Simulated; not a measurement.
# Ca_Mg in MgO (Fm-3m), charge +1, part 2 of 2

How does the lattice of MgO (Fm-3m) respond to Ca_Mg at charge +1, and which states lie at the filling edge? The model is a cell of 54 host atoms with 1 Mg taken out and 1 Ca put in.

Plane-wave PAW DFT, r2SCAN; relaxation and single points of a defect supercell at fixed charge in a uniform background.

So far: Set-up; Relaxation, r2SCAN.

**2. Relaxation, r2SCAN (continued)**

Level of this step: plane-wave PAW DFT, r2SCAN; relaxation of all atoms of a defect supercell at fixed charge in a uniform background; PAW set soft_1.

Relaxation path:

```tsv
step	energy less that of the first step (eV)	largest force component (eV/Å)
1	0.0000	2.8048
2	-1.2118	0.7607
3	-1.5849	0.0625
4	-1.5769	0.1636
5	-1.5877	0.0204
6	-1.5879	0.0062
```

Relaxation step 4 was tried and not accepted.

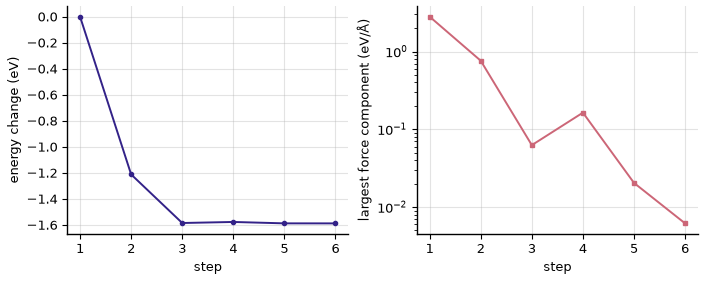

Energy and largest force along the relaxation.

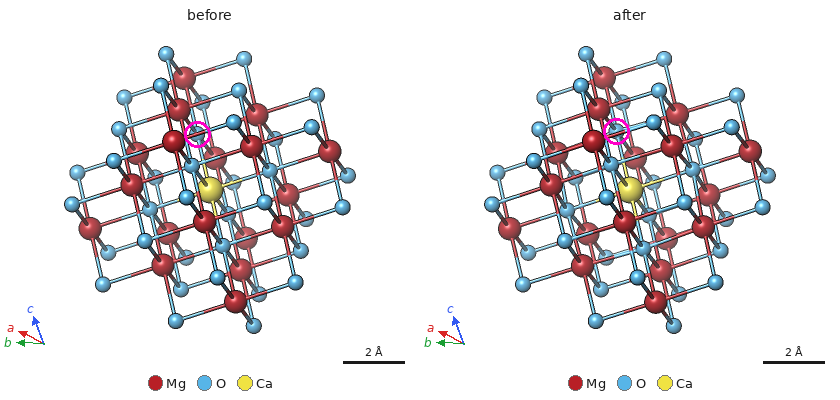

Before and after: the atoms that start within 5 Å of the centre. O46, which moves most, is ringed if it is among them.

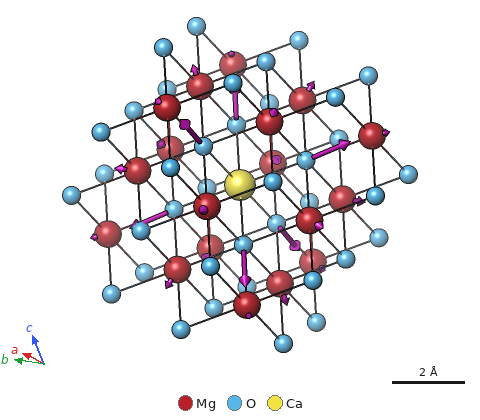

Displacements in the relaxation from the typed sites near the centre, exaggerated, the mean shift taken out; the longest in the cell stands for 0.11 Å.

The atoms that moved most (Å, from the sites as typed, ahead of the random displacement, the mean shift of all atoms taken out):

```tsv
atom	dx	dy	dz	length
O46	-0.001	0.107	-0.001	0.107
O32	0.001	-0.107	0.001	0.107
O34	0.104	-0.002	-0.005	0.104
O28	0.005	0.002	-0.104	0.104
O44	-0.104	0.002	0.005	0.104
O50	-0.005	-0.002	0.104	0.104
Mg45	-0.021	0.000	-0.021	0.030
Mg39	0.021	-0.001	0.021	0.030
```

The largest force component ends at 0.0062 eV/Å, within the tolerance of 0.02 eV/Å. The energy fell by 1.59 eV, counted from the randomly displaced start.

Neighbours of Ca51 at the end:

```tsv
atom	distance (Å)
O28	2.208
O34	2.208
O50	2.208
O44	2.208
O46	2.210
O32	2.211
Mg35	3.002
Mg13	3.002
Mg47	3.002
Mg21	3.003
Mg9	3.003
Mg37	3.003
Mg53	3.003
Mg15	3.003
Mg33	3.003
Mg49	3.003
```

**3. Single point on the relaxed structure**

Defect states can disperse in a cell of this size, so the energy is taken again at a 2×2×2 shifted mesh, on the relaxed structure. This run also reports how far each state near the gap is spread, and the spin density at the nuclei.

The sampling is now a 2×2×2 shifted mesh.

File qp1_M1.point/input.yaml:

```yaml
crystal:
  checkpoint: "../qp1_M1.relax.run"
  host: checkpoint
total_charge: 1
basis:
  ecutwfc: 500
  xc_grid: 2
hamiltonian:
  xc: r2scan
  pseudopotentials: { kind: paw, paw: { folder: soft_1 } }
kpoints:
  mp_grid: { grid: [2, 2, 2], shift: [0.5, 0.5, 0.5] }
magnetization:
  spin_polarized: true
  initial_magnetization: 1
  spin_locking: { lock_magnetization: hard }
scf:
  occupations: { method: fermi_dirac, width: 0.01 }
  max_iter: 100
output:
  forces: true
  eigenvalues: true
  charged_corrections:
    epsilon: 3.24
    static_epsilon: 10.37
    defect_position: [0.666667, 0.666667, 0.333333]
  eigenstates: { localisation: true }
  populations: true
  efg: {}
  band_densities: [{ bands: [v1, v1] }, { bands: [c1, c1] }]
  write_density: true
  write_potential: true
  volumetric_format: npy
checkpoint:
  read: "../qp1_M1.relax.run"
  write: "../qp1_M1.point.run"
  compress: false
  write_wavefunctions: false
  write_every: 100000
```

Command:

```
dft run input.yaml --threads 4 --pin off --max-ram 7536MiB --backend cpu --events-out ev --progress --plain --runs-dir out
```

Numbers of over 12 decimals in the logs are rounded to 6 here.

Log:

```text
[...]
crystal.checkpoint: the structure is that of <dir>, a `relax` run, at its step 6: its result, under r2scan at a charge of 1 e; 54 atoms read, 0 with a starting moment; crystal.structure_sha256 for this input is
[...]
Crystal: 54 atoms, lattice volume = 502.776 Å³
Basis set: ecut = 500 eV, 12675 PW (Γ), exchange–correlation on 144×144×144 points (8 copies of the dense FFT grid, shifted against one another)
Bands: 270, of which v1, the nominal top of the filled ones, is band 216 counted from 1 (215 counted from 0)
Symmetry: 1 space group operations
[...]
k-points: 4 of 8 (time reversal used)
[...]
Stability of the state it starts from, as read at its close in the collinear treatment: not read, because the mixer in use, unlike msr1, does not test its closes by its own steps (another_mixer); its run was given moments
Starting moments: Σ|m| = 1 μB on 54 of 54 sites; this step starts from the density that it was given
[...]
SCF iter  16: F=-67357.092975 eV  HF=-67357.092975 eV  |F-HF|=7.13e-10  |Δ(HF+E_count)|=   2.40e-9  Δρ=9.33e-7 (↑8.57e-7 ↓9.33e-7)  dr2=1.22e-8  dr2_τ=1.46e-10  dr2_m=1.43e-10  M=1.000 μB ∫|m|=1.137 μB  ethr=7.30e-12  ⟨swp⟩=6.1  Hψ=10069  notcnv=0
SCF 1 converged in 16 iterations: F = -67357.092975 eV  dr2 = 1.22e-8
[...]
this state was not tested for a lower state beside it, because the mixer in use, unlike msr1, does not test its closes by its own steps (another_mixer; see scf.mixing.algorithm and scf.lower_state_search)
SCF converged after 16 iterations
Magnetization: 1.0000 μB (216.0000 up, 215.0000 down)
Absolute magnetization: 1.1374 μB (∫|ρ↑−ρ↓|, with the PAW one-centre terms)
[...]
Per-site moments (μB) at R_I (Å): [(-0.000188587, 0.832162), (0.036041, 0.859676), (-0.000360779, 0.866533), [... 51 left out ...]
Free energy (F): -67357.092975 eV
[...]
Internal energy: -67357.082834 eV  (E = F + TS)
E sigma→0 (E₀):  -67357.087905 eV
Entropy (-TS):   -0.010141 eV (-0.188 meV/atom)
Fermi energy:    7.696263 (↑ 10.908879, ↓ 7.659673) eV
[...]
--- Forces (eV/Å), atoms counted from 1 ---
  atom   1  Mg    -0.04260858    -0.00472484     0.01733706
  atom   2  O     -0.00413811     0.00496248    -0.01364435
  [... 25 atoms left out ...]
  atom  28  O     -0.04146432    -0.01209052    -0.00507568
  [... 3 atoms left out ...]
  atom  32  O     -0.00829514     0.03314851    -0.00881739
  [... 1 atom left out ...]
  atom  34  O      0.00440636     0.01143243     0.04140296
  atom  35  Mg     0.03116597     0.00131096    -0.03394364
  [... 8 atoms left out ...]
  atom  44  O     -0.00356424    -0.01240164    -0.04324477
  [... 1 atom left out ...]
  atom  46  O      0.00810608    -0.03388830     0.00692279
  atom  47  Mg    -0.01701560     0.00554302    -0.03448266
  [... 2 atoms left out ...]
  atom  50  O      0.04307150     0.01150214     0.00743592
  atom  51  Ca    -0.00197280    -0.00046443     0.00234281
  [... 1 atom left out ...]
  atom  53  Mg     0.02234006     0.00138088    -0.00946950
  [... 1 atom left out ...]
  max |Σ_I F_I| component: 1.80e-2 eV/Å
--- PAW observables at the nuclei: V_zz in 10²¹ V/m², potentials from the cell's mean, atoms counted from 1 ---
  [... 54 lines on atoms farther from the defect left out ...]
  atom  28  O  V_zz =    -2.156563   η = 0.1539   by run symmetry: allowed
            electrostatic potential = -624.451354 V   contact ρ = 2153.884214 e/Å³   contact ρ_s (e/Å³): all electrons +0.045770, valence +0.137167
  [... 6 lines on atoms farther from the defect left out ...]
  atom  32  O  V_zz =    -2.267232   η = 0.1926   by run symmetry: allowed
[...]
atom  34  O  V_zz =    -2.166554   η = 0.1554   by run symmetry: allowed
[...]
atom  35  Mg V_zz =    -0.248756   η = 0.9313   by run symmetry: allowed
[...]
atom  44  O  V_zz =    -2.163017   η = 0.1511   by run symmetry: allowed
[...]
atom  46  O  V_zz =    -2.271502   η = 0.1940   by run symmetry: allowed
[...]
atom  47  Mg V_zz =    +0.254927   η = 0.7998   by run symmetry: allowed
[...]
atom  50  O  V_zz =    -2.154236   η = 0.1535   by run symmetry: allowed
[...]
atom  51  Ca V_zz =    -0.118152   η = 0.5404   by run symmetry: allowed
[...]
atom  53  Mg V_zz =    +0.251241   η = 0.7106   by run symmetry: allowed
[...]
--- Charged-cell corrections in eV (Makov–Payne, q = +1.000 e, ε = 3.240 of the electrons, 10.370 with the ions) ---
[...]
E_corr1          = +0.807157  (monopole, q²α_M/2εL)
  F Makov-Payne    = n/a  (the rows are of the electrons' constant alone; dft place-levels tells what screens the charge)
[...]
--- Band table (eV; the first three rows and the last of 8) ---
[...]
[... further k-points left out ...]
--- Löwdin populations: 54 sites ---
  site symbol       q [e]    m [muB]
     0     Mg      8.4293    -0.0019
     1      O      7.4001     0.0395
  [... 25 atoms left out ...]
    27      O      7.3807     0.0566
  [... 3 atoms left out ...]
    31      O      7.3838     0.0520
  [... 1 atom left out ...]
    33      O      7.3810     0.0561
    34     Mg      8.4314    -0.0021
  [... 8 atoms left out ...]
    43      O      7.3811     0.0559
  [... 1 atom left out ...]
    45      O      7.3840     0.0517
    46     Mg      8.4317    -0.0020
  [... 2 atoms left out ...]
    49      O      7.3811     0.0559
    50     Ca      8.3100    -0.0008
  [... 1 atom left out ...]
    52     Mg      8.4318    -0.0020
  [... 1 atom left out ...]
  spilling = 0.008754 (of n_electrons = 431.000000)
--- Band densities, each state counted as filled ---
  window                                       electrons  max residual (eV)  cut levels
  bands: [v1, v1]                    1.000000 + 1.000000             1.8e-4           0
  bands: [c1, c1]                    1.000000 + 1.000000             1.1e-4           0
```

The job ended after 3.7 min (4 threads of Arm Neoverse V1, shared host; peak memory 3.9 GiB; 14 min of CPU time).

Under r2SCAN at a 2×2×2 shifted mesh the largest force component on this structure is 0.06 eV/Å.

States next to the filling edge at the first k-point, on the run's own zero (eigenstates.tsv). The participation number counts the atoms that a state is spread over, of 54; bands count from 0.

```tsv
spin	band	energy (eV)	occupation	participation	largest share on	share
down	208	7.336	1.00	24.1	O22	0.07
down	209	7.342	1.00	23.3	O44	0.09
down	210	7.343	1.00	21.4	O32	0.09
down	211	7.436	1.00	29.6	O28	0.05
down	212	7.506	1.00	30.6	O26	0.04
down	213	7.509	1.00	30.3	O26	0.04
down	214	7.829	0.00	29.1	O32	0.05
down	215	7.835	0.00	28.8	O12	0.05
down	216	14.101	0.00	53.5	O26	0.02
down	217	15.915	0.00	5.8	Ca51	0.40
down	218	15.989	0.00	3.4	Ca51	0.53
up	210	7.265	1.00	21.0	O32	0.10
up	211	7.385	1.00	30.6	O36	0.04
up	212	7.415	1.00	30.6	O52	0.04
up	213	7.418	1.00	30.7	O52	0.04
up	214	7.730	1.00	29.7	O12	0.04
up	215	7.733	1.00	29.8	O32	0.04
up	216	14.079	0.00	53.5	O26	0.02
up	217	15.907	0.00	6.3	Ca51	0.38
up	218	15.980	0.00	3.4	Ca51	0.53
up	219	15.983	0.00	3.5	Ca51	0.53
up	220	16.029	0.00	30.9	Ca51	0.13
```

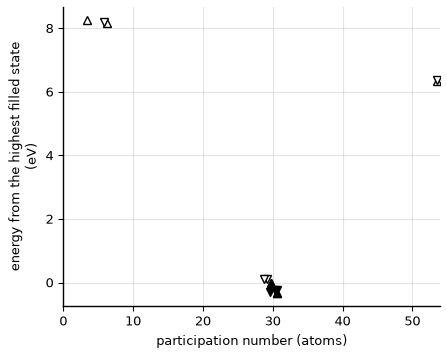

States next to the filling edge at the first k-point: energy against spread. Filled marks are occupied, open marks empty; triangles up and down are the spins.

Valence electrons by atom (Löwdin), nearest atoms first, with the excess over far atoms of the same element, which can also hold differences between inequivalent host sites (the log counts sites from 0):

```tsv
atom	distance from the centre (Å)	electrons	excess
Ca51	0.01	8.310	-
O34	2.21	7.381	-0.020
O46	2.21	7.384	-0.017
O28	2.21	7.381	-0.021
O50	2.21	7.381	-0.020
O44	2.21	7.381	-0.020
O32	2.22	7.384	-0.018
Mg53	3.00	8.432	0.001
```

The largest moments in the atoms' spheres: O28 0.05, O34 0.05, O44 0.05, O50 0.05, O32 0.05, O46 0.05 μB.

Isotropic hyperfine couplings from the contact spin densities (Fermi contact term with core polarisation, no dipolar part), the largest:

```tsv
atom	isotope	distance from the centre (Å)	contact spin density (e/Å³)	A (MHz)
O28	17O	2.21	0.0458	-4.1
O34	17O	2.21	0.0453	-4.1
O44	17O	2.21	0.0451	-4.1
O50	17O	2.21	0.0451	-4.0
O32	17O	2.22	0.0414	-3.7
O46	17O	2.21	0.0411	-3.7
O12	17O	4.70	0.0337	-3.0
O18	17O	4.70	0.0334	-3.0
Ca51	43Ca	0.01	-0.0620	2.8
O24	17O	4.70	0.0288	-2.6
```

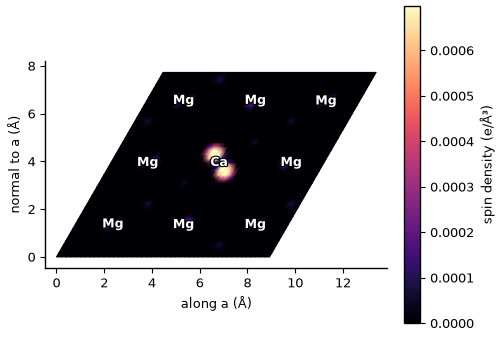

Spin density in the ac plane at fractional y = 0.667, through the centre, with atoms of Mg and Ca within 0.45 Å of it.

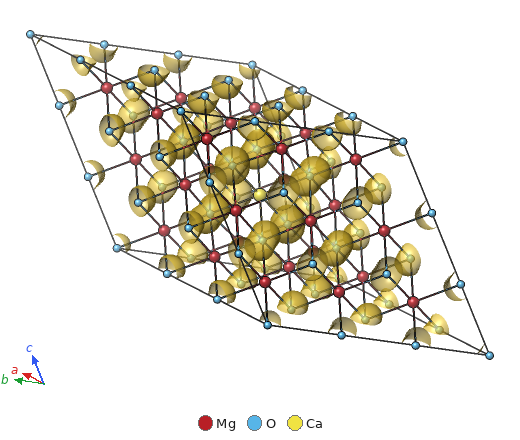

Surface of spin density = 0.0075 e/Å³, which holds about 70 % of the integral of its size. Bonds to atoms that aren't drawn are left out.

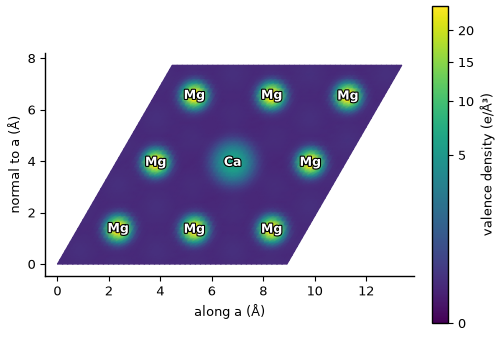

Valence density in the ac plane at fractional y = 0.667, through the centre, with atoms of Mg and Ca within 0.45 Å of it. It is the smooth field of the valence electrons, not physical close to the nuclei. The colour scale is stretched toward low values.

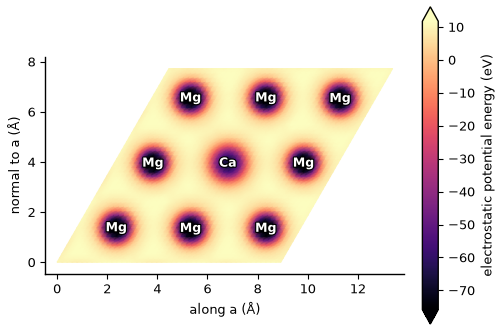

Electrostatic potential energy in the ac plane at fractional y = 0.667, through the centre, with atoms of Mg and Ca within 0.45 Å of it. With pseudopotentials it is smooth inside the atoms' cores, unlike the true potential.

From the caveats of place-levels on the r2SCAN run of this state at a 2×2×2 shifted mesh, each cut to its opening words:

- charge +1 (1 μB): it parts from the run at its places by a charge that spreads by about 2.9 Å along one vector (1.3 Å or more is wide), by its potential at epsilon 3.24, taken [...]
- charge +1 (1 μB): a band-filling correction moves a carrier to the host's band edge, which changes its energy by -0.257 eV
- charge +1 (1 μB): its alignment with the host at atomic sites is doubtful: the cell is too small to show whether the defect's potential has decayed: take a larger one
- charge +1 (1 μB): its moments are held at its close (magnetization.spin_locking), by a field of 0.037 eV a Bohr magneton, and its energy and levels are of the state that this [...]
- charge +1 (1 μB): flagged: stability check not made

**4. Summary of results**

```yaml
charge: +1
total_moment: 1.00 μB, locked in the input
energy_gained_in_the_first_finished_relaxation_of_this_state_as_set_up: 1.59 eV, from the randomly displaced start
largest_displacement_from_the_ideal_sites: 0.11 Å
neighbours_of_ca51: O 2.21, O 2.21, O 2.21, O 2.21, O 2.21, O 2.21 Å
move_of_ca51_off_its_site: 0.00 Å
states_at_the_filling_edge: filled in part
largest_moment_in_an_atom_s_sphere: 0.05 μB on O28; 5 others come within a tenth of that
```

**Reading.** At charge +1 the cell relaxes by 1.59 eV from its start (a figure that depends in part on that start) in its first finished relaxation; after the last one (r2SCAN) atoms stand up to 0.11 Å from the ideal sites. place-levels (r2SCAN) holds charge +1 at 1 μB, and puts (+1/0) at 0.00 eV (with band filling) above the valence top, with a gap of 5.68 eV. The energy fell by 1.588 eV from the randomly displaced start; against the sites as typed, O46 ends farthest off, by 0.11 Å, once the mean shift is taken out. Against a neutral run at the same places, place-levels reads the difference in charge as wide (2.88 Å where it is widest against the cell, wide from 1.26 Å); the carrier so read can be that of either run. Under r2SCAN at a 2×2×2 shifted mesh, some levels at the filling edge are filled in part, under a smearing of 0.01 eV. Under r2SCAN at a 2×2×2 shifted mesh, the place-levels run that reads this state adds a band-filling term of -0.26 eV, which it does where it finds carriers beyond a band edge of the host. Under r2SCAN the spin or a carrier reads as spread out; as far as it is, those hyperfine couplings shrink as the cell grows and aren't those of a centre alone. Limits: the images are only 8.9 Å apart; r2SCAN makes the gap too small and tends to spread out bound carriers.

[Logs are printed without paths, hosts, clocks, repeated set-up lines and the standing remarks that a program may print on its own settings, such as how far it seeks lower states.]

[Hosts, paths, dates, database ids (printed as entryN), source tags and the programs' standing remarks are cut or masked in the printed files.]

[A defect's name tells the site on which it was built; relaxed atoms can leave that site.]

[For some hosts the program warned that the k-mesh of the response run may be too coarse for force constants and the static dielectric constant; such warnings are not shown here.]
